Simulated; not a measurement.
# Sb_Li (site 2) in Li5SbO5 (C2/m), charge +1, part 2 of 2

How does the lattice of Li5SbO5 (C2/m) respond to Sb_Li (site 2) at charge +1, and which states lie at the filling edge? The model is a cell of 88 host atoms with 1 Li taken out and 1 Sb put in.

Plane-wave PAW DFT, PBEsol; relaxation and single points of a defect supercell at fixed charge in a uniform background.

So far: The starting structure; Relaxation, PBEsol.

## Step 2: Relaxation, PBEsol (continued)

Level of this step: plane-wave PAW DFT, PBEsol; relaxation of all atoms of a defect supercell at fixed charge in a uniform background.

Step by step:

```csv
step,energy less that of the first step (eV),largest force component (eV/Å)
1,0.0000,5.4261
2,-2.8019,1.0590
3,-3.3222,0.5425
4,-3.4727,0.5409
5,-3.5022,0.3837
6,-3.5627,0.1817
7,-3.5852,0.0360
8,-3.5893,0.0163
```

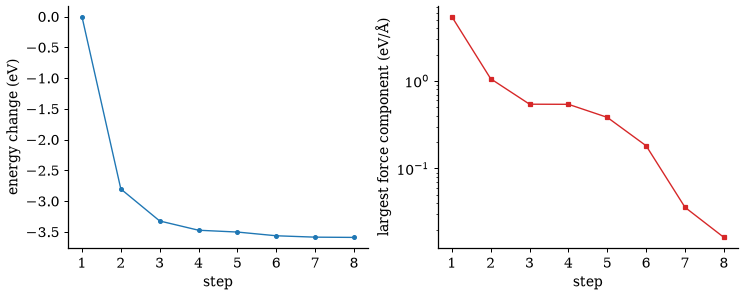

Energy and largest force along the relaxation.

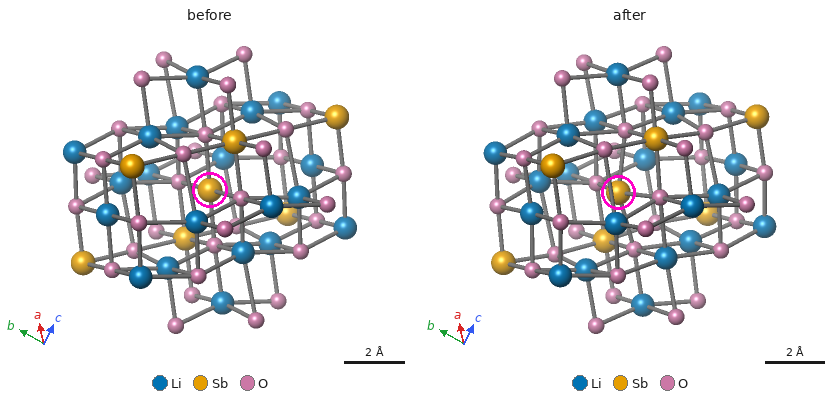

Before and after: the atoms that start within 5 Å of the centre. Sb79, which moves most, is ringed if it is among them.

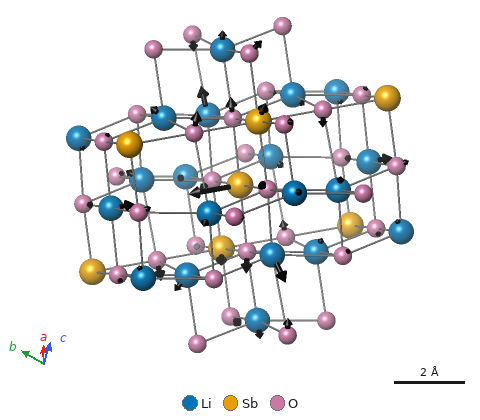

Displacements in the relaxation from the typed sites near the centre, exaggerated, the mean shift taken out; the longest in the cell stands for 0.46 Å.

The atoms that moved most (Å, from the sites as typed, ahead of the random displacement, the mean shift of all atoms taken out):

```csv
atom,dx,dy,dz,length
Sb79,0.000,0.458,0.000,0.458
Li78,0.195,-0.025,0.115,0.228
Li16,-0.195,-0.025,-0.115,0.227
O41,-0.030,-0.029,-0.161,0.166
O30,0.031,-0.029,0.157,0.163
O84,0.038,0.011,0.156,0.161
O22,-0.038,0.013,-0.156,0.161
Li13,0.000,-0.154,0.000,0.154
```

The largest force component ends at 0.0163 eV/Å, within the tolerance of 0.02 eV/Å. The energy fell by 3.59 eV, counted from the randomly displaced start.

Neighbours of Sb79 at the end:

```csv
atom,distance (Å)
O22,2.158
O84,2.158
O87,2.207
O20,2.208
Li36,2.858
Li37,2.859
Li78,2.900
Li16,2.901
```

## Step 3: Single point

Defect states can disperse in a cell of this size, so the energy is taken again at a 2×2×2 shifted mesh, on the relaxed structure. This run also reports how far each state near the gap is spread, and the spin density at the nuclei.

The sampling is now a 2×2×2 shifted mesh.

File qp1_M1.point/input.yaml:

```yaml
crystal:
  checkpoint: "../qp1_M1.relax.run"
  host: checkpoint
total_charge: 1
basis:
  ecutwfc: 420
  xc_grid: 2
hamiltonian:
  xc: pbesol
kpoints:
  mp_grid: { grid: [2, 2, 2], shift: [0.5, 0.5, 0.5] }
magnetization:
  spin_polarized: true
  initial_magnetization: 1
  spin_locking: { lock_magnetization: hard }
scf:
  occupations: { method: fermi_dirac, width: 0.01 }
  max_iter: 60
output:
  forces: true
  eigenvalues: true
  charged_corrections:
    epsilon: [3.28, 3.42, 3.24]
    static_epsilon: [[14.06, 0.0, 0.71], [0.0, 11.71, 0.0], [0.71, 0.0, 10.3]]
    defect_position: [0.5, 0.5, 0.75]
  eigenstates: { localisation: true }
  populations: true
  efg: {}
  band_densities: [{ bands: [v1, v1] }, { bands: [c1, c1] }]
  write_density: true
  write_potential: true
  volumetric_format: npy
  elf: true
checkpoint:
  read: "../qp1_M1.relax.run"
  write: "../qp1_M1.point.run"
  compress: false
  write_wavefunctions: false
  write_every: 100000
```

Started as:

```
> dft run input.yaml --threads 4 --pin off --max-ram 7536MiB --backend cpu --events-out ev --progress --plain --runs-dir out
```

Numbers of over 12 decimals in the logs are rounded to 6 here.

Log:

```text
[...]
crystal.checkpoint: the structure is that of <dir>, a `relax` run, at its step 8: its result, under pbesol at a charge of 1 e; 88 atoms read, 0 with a starting moment; crystal.structure_sha256 for this input is
Sb: output.efg is read without spin–orbit coupling, which moves field gradients at and beside such atoms by some per cent and up to a factor of two; PAW files take it under magnetization.noncollinear and magnetization.spin_orbit
[...]
Crystal: 88 atoms, lattice volume = 855.080 Å³
Basis set: ecut = 420 eV, 16739 PW (Γ), exchange–correlation on 144×144×160 points (8 copies of the dense FFT grid, shifted against one another)
Bands: 334, of which v1, the nominal top of the filled ones, is band 246 counted from 1 (245 counted from 0)
Symmetry: 1 space group operations
[...]
k-points: 4 of 8 (time reversal used)
[...]
Stability of the state it starts from, as read at its close in the collinear treatment: not read negative (Ritz values of 1 − χ₀K, real part plus size of imaginary part, from 0.97 to 1.1, by its mixing steps under no symmetry); [...]
Starting moments: Σ|m| = 1 μB on 88 of 88 sites; this step starts from the density that it was given
[...]
iter 1 solved again at ethr=1.72e-6 eV; its pass at ethr=3.10e-3 eV (dr2=8.44e-3 eV) is discarded
[...]
SCF iter   8: F=-88093.417207 eV  HF=-88093.417207 eV  |F-HF|=1.08e-9  |Δ(HF+E_count)|=   5.59e-8  Δρ=9.32e-7 (↑9.02e-7 ↓9.32e-7)  dr2=2.49e-8  dr2_m=1.09e-10  M=1.000 μB ∫|m|=1.049 μB  ethr=1.85e-11  ⟨swp⟩=7.8  Hψ=13400  notcnv=0
SCF 1 converged in 8 iterations: F = -88093.417207 eV  dr2 = 2.49e-8
[...]
SCF converged after 8 iterations
[...]
Magnetization: 1.0000 μB (246.0000 up, 245.0000 down)
Absolute magnetization: 1.0548 μB (∫|ρ↑−ρ↓|, with the PAW one-centre terms)
[...]
Per-site moments (μB) at R_I (Å): [(-4.0910420320525676e-7, 0.795011), (1.4209565856441159e-5, 0.806277), (0.00150996, 0.801454), [... 85 left out ...]
Free energy (F): -88093.417207 eV
[...]
Internal energy: -88093.417207 eV  (E = F + TS)
E sigma→0 (E₀):  -88093.417207 eV
Fermi energy:    7.930610 (↑ 8.108509, ↓ 7.017051) eV
[...]
--- Forces (eV/Å), atoms counted from 1 ---
  atom   1  Li     0.00545376     0.00040546     0.00857012
  atom   2  Li    -0.00014559     0.00013651    -0.00105141
  [... 13 atoms left out ...]
  atom  16  Li    -0.01557664     0.00040016    -0.00706701
  [... 3 atoms left out ...]
  atom  20  O      0.00277667    -0.00163467     0.04400700
  [... 1 atom left out ...]
  atom  22  O      0.01941019    -0.01986946    -0.03661981
  [... 35 atoms left out ...]
  atom  58  Li    -0.00358812     0.01074267     0.01877584
  atom  59  Li     0.00309051     0.01041712    -0.01882089
  [... 18 atoms left out ...]
  atom  78  Li     0.01454832    -0.00176035     0.00767899
  atom  79  Sb    -0.00327855    -0.01627581    -0.00283553
  [... 3 atoms left out ...]
  atom  83  Sb    -0.01203840     0.01478402     0.04016156
  atom  84  O     -0.01710802    -0.01790448     0.03489737
  [... 2 atoms left out ...]
  atom  87  O      0.00340365    -0.00377431    -0.04307343
  [... 1 atom left out ...]
  max |Σ_I F_I| component: 2.91e-5 eV/Å
--- PAW observables at the nuclei: V_zz in 10²¹ V/m², potentials from the cell's mean, atoms counted from 1 ---
  [... 30 lines on atoms farther from the defect left out ...]
  atom  16  Li V_zz =    -0.235008   η = 0.8870   by run symmetry: allowed
            electrostatic potential = -169.483630 V   contact ρ = 92.999855 e/Å³   contact ρ_s (e/Å³): all electrons -0.001295, valence -0.001298
  [... 6 lines on atoms farther from the defect left out ...]
  atom  20  O  V_zz =    -7.007556   η = 0.8370   by run symmetry: allowed
[...]
atom  22  O  V_zz =    -6.305585   η = 0.9788   by run symmetry: allowed
[...]
atom  58  Li V_zz =    +0.119979   η = 0.7232   by run symmetry: allowed
[...]
atom  59  Li V_zz =    +0.119913   η = 0.7059   by run symmetry: allowed
[...]
atom  78  Li V_zz =    -0.235651   η = 0.8831   by run symmetry: allowed
[...]
atom  79  Sb V_zz =   -54.419745   η = 0.1006   by run symmetry: allowed
[...]
atom  83  Sb V_zz =   +10.299045   η = 0.2763   by run symmetry: allowed
[...]
atom  84  O  V_zz =    -6.305989   η = 0.9794   by run symmetry: allowed
[...]
atom  87  O  V_zz =    -7.008482   η = 0.8376   by run symmetry: allowed
[...]
--- Charged-cell corrections in eV (Makov–Payne, q = +1.000 e, ε = [3.280, 3.420, 3.240] of the electrons, [[14.060, 0.000, 0.710], [0.000, 11.710, 0.000], [0.710, 0.000, 10.300]] with the ions) ---
[...]
F Makov-Payne    = n/a  (the rows are of the electrons' constant alone; dft place-levels tells what screens the charge)
[...]
--- Band table (eV; the first three rows and the last of 8) ---
[...]
[... further k-points left out ...]
--- Löwdin populations: 88 sites ---
  site symbol       q [e]    m [muB]
     0     Li      2.2581     0.0000
     1     Li      2.2429     0.0001
  [... 13 atoms left out ...]
    15     Li      2.2610     0.0004
  [... 3 atoms left out ...]
    19      O      6.9277     0.0638
  [... 1 atom left out ...]
    21      O      6.9444     0.0723
  [... 35 atoms left out ...]
    57     Li      2.2724     0.0114
    58     Li      2.2724     0.0114
  [... 18 atoms left out ...]
    77     Li      2.2610     0.0004
    78     Sb     14.0807     0.6013
  [... 3 atoms left out ...]
    82     Sb     12.8621    -0.0022
    83      O      6.9443     0.0724
  [... 2 atoms left out ...]
    86      O      6.9275     0.0638
  [... 1 atom left out ...]
  spilling = 0.009212 (of n_electrons = 491.000000)
--- Band densities, each state counted as filled ---
  window                                       electrons  max residual (eV)  cut levels
  bands: [v1, v1]                    1.000000 + 1.000000             4.4e-5           0
  bands: [c1, c1]                    1.000000 + 1.000000             3.0e-4           0
```

Wall time 7.8 min (4 threads of Arm Neoverse N1, shared host); peak memory 5.7 GiB; 30 min of CPU time.

The column dr2 measures how far the density is from self-consistency, as an energy; F and HF (Harris–Foulkes) agree once it is small.

Under PBEsol at a 2×2×2 shifted mesh the largest force component on this structure is 0.04 eV/Å.

From eigenstates.tsv, first k-point; energies on the run's zero. The participation number counts the atoms that a state is spread over, of 88; bands count from 0.

```csv
spin,band,energy (eV),occupation,participation,largest share on,share
down,239,5.177,1.00,36.0,O54,0.05
down,240,5.194,1.00,16.6,O8,0.09
down,241,5.227,1.00,28.2,O53,0.06
down,242,5.234,1.00,31.0,O31,0.06
down,243,5.282,1.00,27.3,O86,0.06
down,244,5.693,1.00,9.1,Sb79,0.24
down,245,8.356,0.00,5.9,Sb79,0.38
down,246,8.930,0.00,49.1,Sb83,0.05
down,247,9.178,0.00,40.2,Sb83,0.06
down,248,9.259,0.00,50.0,Sb39,0.04
down,249,9.550,0.00,34.5,Sb28,0.06
up,240,5.193,1.00,16.3,O8,0.09
up,241,5.221,1.00,32.7,O53,0.06
up,242,5.231,1.00,26.8,O31,0.06
up,243,5.279,1.00,27.7,O86,0.06
up,244,5.568,1.00,10.8,Sb79,0.21
up,245,7.500,1.00,5.4,Sb79,0.39
up,246,8.898,0.00,48.2,Sb83,0.05
up,247,9.162,0.00,39.5,Sb83,0.06
up,248,9.245,0.00,50.3,Sb39,0.04
up,249,9.543,0.00,34.5,Sb28,0.06
up,250,10.276,0.00,16.3,Sb79,0.21
```

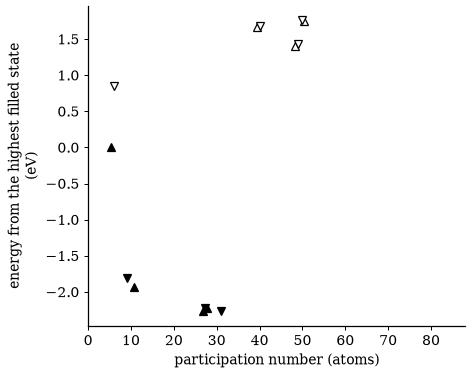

States next to the filling edge at the first k-point: energy against spread. Filled marks are occupied, open marks empty; triangles up and down are the spins.

Under PBEsol at the first k-point of a 2×2×2 shifted mesh, the highest filled state is spin up, spread over 5 of 88 atoms, and the lowest empty one, 0.86 eV above it, is spin down, spread over 6 of 88 atoms.

Valence electrons by atom (Löwdin), nearest atoms first, with the excess over far atoms of the same element, which can also hold differences between inequivalent host sites (the log counts sites from 0):

```csv
atom,distance from the centre (Å),electrons,excess
Sb79,0.46,14.081,1.210
O22,2.11,6.944,-0.109
O84,2.11,6.944,-0.109
O87,2.17,6.928,-0.125
O20,2.17,6.928,-0.125
Li16,2.86,2.261,0.006
Li78,2.86,2.261,0.006
Li59,3.03,2.272,0.017
```

The largest moments in the atoms' spheres: Sb79 0.11, O84 0.07, O22 0.07, O20 0.06, O87 0.06, O88 0.00 μB.

Contact couplings A = (2/3) μ0 ge μB gN μN ρs / (2S h), for each element's most abundant magnetic isotope:

```csv
atom,isotope,distance from the centre (Å),contact spin density (e/Å³),A (MHz)
Sb79,121Sb,0.46,14.4,2294.5
O84,17O,2.11,0.398,-35.7
O22,17O,2.11,0.397,-35.6
O20,17O,2.17,0.331,-29.7
O87,17O,2.17,0.331,-29.7
Sb28,121Sb,5.17,0.107,17.1
Sb61,121Sb,5.17,0.107,17.1
Sb72,121Sb,3.04,-0.0611,-9.7
Sb83,121Sb,3.04,-0.0605,-9.7
Sb6,121Sb,4.97,0.0156,2.5
```

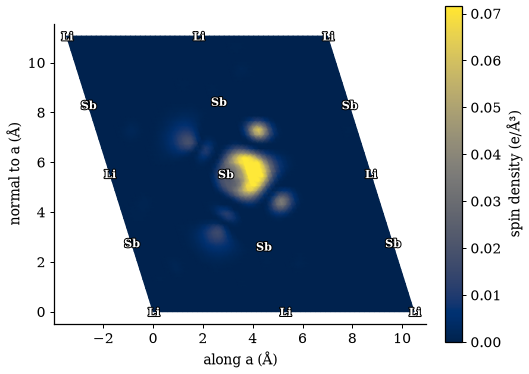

Spin density in the ac plane at fractional y = 0.500, through the centre, with atoms of Li and Sb within 0.45 Å of it.

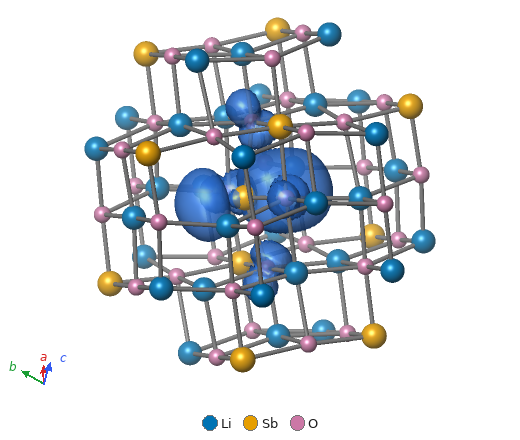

Surface of spin density = 0.013 e/Å³, which holds about 70 % of the integral of its size. Atoms within 5.5 Å of the centre are drawn.

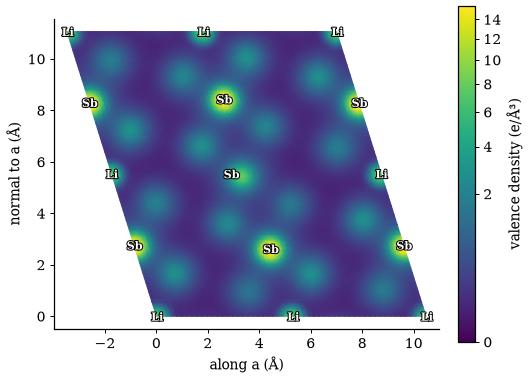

Valence density in the ac plane at fractional y = 0.500, through the centre, with atoms of Li and Sb within 0.45 Å of it. It is the smooth field of the valence electrons, not physical close to the nuclei. The colour scale is stretched toward low values.

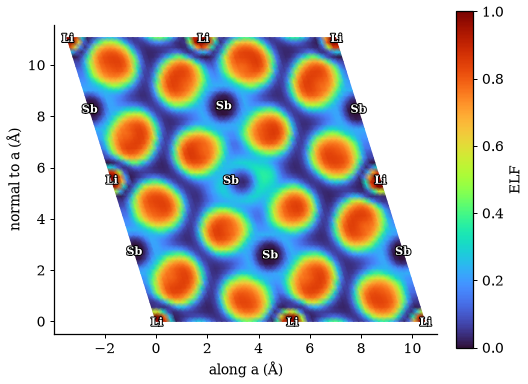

ELF in the ac plane at fractional y = 0.500, through the centre, with atoms of Li and Sb within 0.45 Å of it. It is the smooth field of the valence electrons, not physical close to the nuclei.

From the caveats of place-levels on the PBEsol run of this state at a 2×2×2 shifted mesh, each cut to its opening words:

- charge +1 (1 μB): the far atoms show a dipole or second moment of the defect's charge, for which the correction takes or leaves out 0.055 eV: further moments aren't read, and [...]

## Step 4: Results

```
charge                                                                 : +1
total moment                                                           : 1.00 μB, locked in the input
energy gained in the first finished relaxation of this state as set up : 3.59 eV, from the randomly displaced start
largest displacement from the ideal sites                              : 0.46 Å
neighbours of Sb79                                                     : O 2.16, O 2.16, O 2.21, O 2.21, Li 2.86, Li 2.86, Li 2.90, Li 2.90 Å
move of Sb79 off its site                                              : 0.46 Å
highest filled state at the first k-point                              : spin up, spread over 5 of 88 atoms
lowest empty state at the first k-point                                : 0.86 eV above it, spin down, spread over 6 of 88 atoms
largest contact hyperfine coupling                                     : 2294 MHz (121Sb, Sb79)
```

What this shows: At charge +1 the cell relaxes by 3.59 eV from its start (a figure that depends in part on that start) in its first finished relaxation; after the last one (PBEsol) atoms stand up to 0.46 Å from the ideal sites; at the first k-point the highest filled state is spread over 5 of 88 atoms and the lowest empty one lies 0.86 eV above it. place-levels (PBEsol) holds charge +1 at 1 μB, and puts (+2/+1) at 2.47 eV (no change of the lowest state) and (+1/0) at 2.04 eV (no change of the lowest state) above the valence top, with a gap of 3.13 eV. The energy fell by 3.589 eV from the randomly displaced start; against the sites as typed, Sb79 ends farthest off, by 0.46 Å, once the mean shift is taken out. Against a neutral run at the same places, place-levels reads the difference in charge as narrow (1.17 Å where it is widest against the cell, wide from 1.28 Å); the carrier so read can be that of either run. Keep in mind: the images are only 8.1 Å apart; PBEsol makes the gap too small and tends to spread out bound carriers; spin–orbit coupling, which can matter with heavy atoms, is left out.

[Logs are printed without paths, hosts, clocks, repeated set-up lines and the standing remarks that a program may print on its own settings, such as how far it seeks lower states.]

[Hosts, paths, dates, database ids (printed as entryN), source tags and the programs' standing remarks are cut or masked in the printed files.]

[A defect's name tells the site on which it was built; relaxed atoms can leave that site.]

[For some hosts the program warned that the k-mesh of the response run may be too coarse for force constants and the static dielectric constant; such warnings are not shown here.]
